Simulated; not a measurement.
# Bands of ZrSe₂ along high-symmetry lines

ZrSe₂ (space group P3̄m1, No. 164); a = 3.798 Å and c = 6.192 Å. The plot shows bands computed with PBE (a plane-wave cutoff of 420 eV and 12 × 12 × 6 k-points). Dots are the computed points. Zero is the top of the valence band.

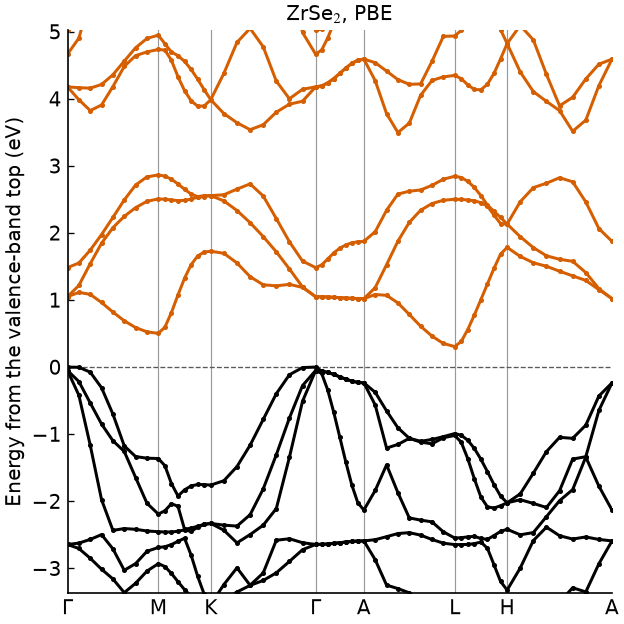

## Read from the plot

1. Where on the path does the valence band peak?
2. Where does the lowest empty state lie?
3. Is the gap on this path direct, and how large is it?

## Answers

1. At Γ.
2. At L.
3. Indirect, 0.31 eV; the smallest vertical gap is 1.05 eV.

Gaps from PBE tend to fall short of measured ones, often by a third or more. The run leaves out spin–orbit coupling, which splits some of these bands by up to a few tenths of an eV.

What the underlying runs cost (PBE, ZrSe2, 3 atoms, k-mesh 12×12×6, cutoff 420 eV), all on 4 threads of Arm Neoverse V1, shared host:

| run | dense mesh | wall time |
| --- | --- | --- |
| SCF | – | 3.8 s |
| SCF, dense-mesh levels and bands, from a saved state | 18×18×8 | 8.8 s |
